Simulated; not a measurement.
**CH₅BTe: a short trajectory**

What does CH₅BTe do in its first 30 fs at constant energy, with the temperature set to 300 K?

Computed with an electronic-structure code, Gaussian basis. Level: revPBE/def2-SVP with D3(BJ) dispersion.

## 1. The relaxed structure

An earlier PBE0-D4 in a triple-zeta def2 set relaxation fixed the geometry. Te takes the def2 core potential; no spin-orbit term is included.

SMILES `B[Te]C`, 8 atoms, charge 0, spin multiplicity 1.

Atoms are counted from 1 here; the program's logs count them from 0.

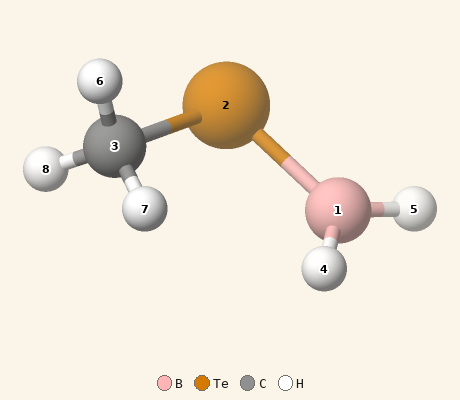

The structure; boron pink, tellurium orange, carbon grey, hydrogen white; atoms are numbered from 1 in the order of the file.

## 2. The run

Input file in.yaml:

```yaml
crystal:
  periodic: [false, false, false]
  atoms:
    - {symbol: B, position_ang: [-0.691821, 1.298333, -1.022215]}
    - {symbol: Te, position_ang: [-0.669516, 0.703780, 0.976547]}
    - {symbol: C, position_ang: [0.565367, -1.038325, 0.803380]}
    - {symbol: H, position_ang: [-0.094724, 0.661145, -1.834705]}
    - {symbol: H, position_ang: [-1.314029, 2.277535, -1.294404]}
    - {symbol: H, position_ang: [1.453500, -0.905408, 1.417382]}
    - {symbol: H, position_ang: [0.840077, -1.148080, -0.243337]}
    - {symbol: H, position_ang: [0.003347, -1.906181, 1.141652]}
basis:
  gaussian: {orbitals: def2-SVP}
magnetization: {spin_polarized: true, initial_magnetization: 0}
hamiltonian: {xc: {name: revPBE}, dispersion: d3bj}
md: {timestep: 1 fs, n_steps: 30, ensemble: nve, temperature: 300, initial_velocities: maxwell_boltzmann, seed: 255}
```

Run with:

```
dft run in.yaml --threads 2 --pin off --events-out ev --progress --plain --max-ram 4352MiB
```

Standard output, cut to the lines that bear on the results:

```text
Functional definition: revPBE
  name "revPBE"
  cite "Zhang & Yang, Phys. Rev. Lett. 80, 890 (1998) doi:10.1103/PhysRevLett.80.890"
  cite "Perdew, Burke & Ernzerhof, Phys. Rev. Lett. 77, 3865 (1996) doi:10.1103/PhysRevLett.77.3865"
[...]
922 factors; their error is unknown
[...]
mean field -9087.04385188 eV, -333.9427021370 hartree, gradient 7.8e-6 eV, S^2 0.000000; 0 other end points of the search recorded, 0 dependent functions left out
[...]
reference -9087.04389266 eV, -333.9427036357 hartree; 20, 20 occupied and 59, 59 virtual orbitals, 922 factors
md step     0: t =     0.00 fs  T =   300.0 K  F+E_penalty+E_count = -9087.42688805 eV  E_kin = 0.232668 eV  conserved = -9087.19422005 eV  (29 SCF iters)
[...]
md step     7: t =     7.00 fs  T =    84.2 K  F+E_penalty+E_count = -9087.25853593 eV  E_kin = 0.065291 eV  conserved = -9087.19324518 eV  (31 SCF iters, 3 dispersion substeps)
[...]
md step    14: t =    14.00 fs  T =   235.9 K  F+E_penalty+E_count = -9087.37733273 eV  E_kin = 0.182917 eV  conserved = -9087.19441560 eV  (31 SCF iters, 3 dispersion substeps)
[...]
md step    21: t =    21.00 fs  T =   125.2 K  F+E_penalty+E_count = -9087.28945841 eV  E_kin = 0.097075 eV  conserved = -9087.19238379 eV  (30 SCF iters, 3 dispersion substeps)
[...]
md step    28: t =    28.00 fs  T =   212.9 K  F+E_penalty+E_count = -9087.35878323 eV  E_kin = 0.165125 eV  conserved = -9087.19365813 eV  (29 SCF iters, 3 dispersion substeps)
[...]
md step    29: t =    29.00 fs  T =   251.2 K  F+E_penalty+E_count = -9087.39017415 eV  E_kin = 0.194788 eV  conserved = -9087.19538636 eV  (30 SCF iters, 3 dispersion substeps)
[...]
md step    30: t =    30.00 fs  T =   265.8 K  F+E_penalty+E_count = -9087.40232048 eV  E_kin = 0.206112 eV  conserved = -9087.19620812 eV  (30 SCF iters, 3 dispersion substeps)
Total energy: -9087.40236128 eV, -333.9558771146 hartree
Atom 0 at    -0.652419     1.284622    -1.069713 Å, force     0.062110    -0.070995     0.183208 eV/Å
Atom 1 at    -0.680547     0.712336     0.988988 Å, force     0.228848    -0.352005    -0.636608 eV/Å
Atom 2 at     0.622307    -1.104611     0.733237 Å, force    -0.255852     0.815067     0.903289 eV/Å
Atom 3 at    -0.059778     0.568807    -1.852656 Å, force     0.002363    -0.017322     0.029246 eV/Å
Atom 4 at    -1.198420     2.304185    -1.431061 Å, force    -0.093023     0.047606     0.103246 eV/Å
Atom 5 at     1.529675    -0.805390     1.296430 Å, force     0.125443    -0.234738    -0.374387 eV/Å
Atom 6 at     0.779820    -1.310091    -0.334148 Å, force     0.054028     0.040029    -0.097208 eV/Å
Atom 7 at     0.132277    -1.924678     1.278282 Å, force    -0.123917    -0.227643    -0.110785 eV/Å
Dipole moment:     0.124610    -0.220568     0.169691 e Å
```

Wall time 31 s (2 threads of Intel Xeon 6975P-C, shared host).

## 3. The trajectory

One row in 2; energies are counted from the first frame:

| time (fs) | T (K) | potential (meV) | conserved (meV) | Te2–C3 (Å) |
| --- | --- | --- | --- | --- |
| 0.0 | 300 | 0.0 | 0.00 | 2.142 |
| 2.0 | 280 | 15.0 | -0.75 | 2.139 |
| 4.0 | 195 | 81.4 | 0.11 | 2.136 |
| 6.0 | 104 | 153.2 | 1.21 | 2.136 |
| 8.0 | 80 | 171.3 | 0.75 | 2.137 |
| 10.0 | 111 | 147.2 | 1.01 | 2.139 |
| 12.0 | 192 | 83.6 | -0.48 | 2.140 |
| 14.0 | 236 | 49.6 | -0.20 | 2.141 |
| 16.0 | 246 | 42.1 | -0.02 | 2.146 |
| 18.0 | 231 | 52.9 | -0.87 | 2.155 |
| 20.0 | 154 | 113.8 | 0.82 | 2.168 |
| 22.0 | 127 | 135.4 | 1.46 | 2.183 |
| 24.0 | 178 | 93.7 | -1.05 | 2.198 |
| 26.0 | 176 | 97.4 | 0.83 | 2.215 |
| 28.0 | 213 | 68.1 | 0.56 | 2.233 |
| 30.0 | 266 | 24.6 | -1.99 | 2.250 |

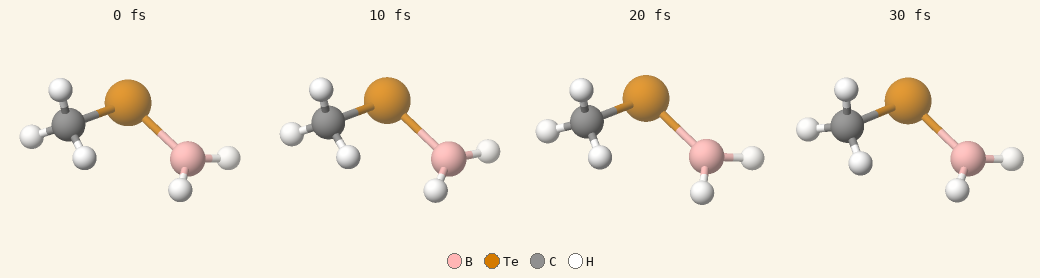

Four frames; sticks are those of the first frame.

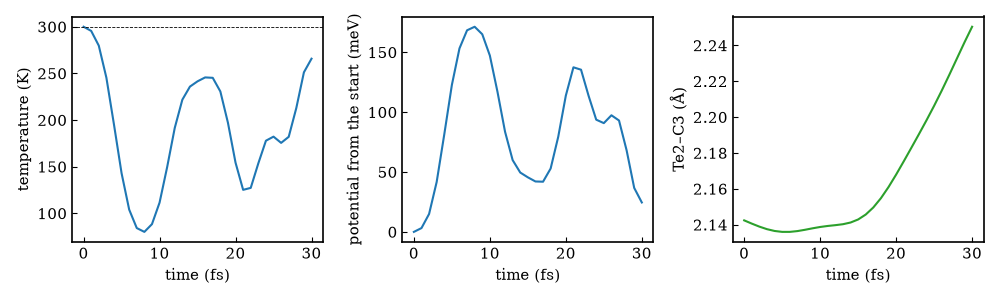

Temperature (the set value dashed), potential energy and the bond that swings most.

Positions (Å) and forces (eV/Å) at 30.0 fs:

```xyz
8

B    -0.652    1.285   -1.070    0.062   -0.071    0.183
Te   -0.681    0.712    0.989    0.229   -0.352   -0.637
C     0.622   -1.105    0.733   -0.256    0.815    0.903
H    -0.060    0.569   -1.853    0.002   -0.017    0.029
H    -1.198    2.304   -1.431   -0.093    0.048    0.103
H     1.530   -0.805    1.296    0.125   -0.235   -0.374
H     0.780   -1.310   -0.334    0.054    0.040   -0.097
H     0.132   -1.925    1.278   -0.124   -0.228   -0.111
```

## 4. What came out

| quantity | value |
| --- | --- |
| length | 30 steps of 1.0 fs |
| temperature, first and last frame | 300, 266 K |
| temperature, second half | mean 198 K, from 125 to 266 K |
| swing of the potential | 171 meV |
| largest change of the conserved energy | 1.99 meV |
| range of Te2–C3 | 2.136 to 2.250 Å |

**Reading.** From 300 K at the start the temperature swings between 80 and 300 K: with 8 atoms it has no steady value yet; starting near a minimum, about half of the kinetic energy flows into the potential. The conserved energy moves by 1.99 meV, 1.2 % of the potential's swing, so the step is short enough for this stretch. Te2–C3 swings most, by 0.11 Å; no bond breaks. A run of 30 fs gives no averages.
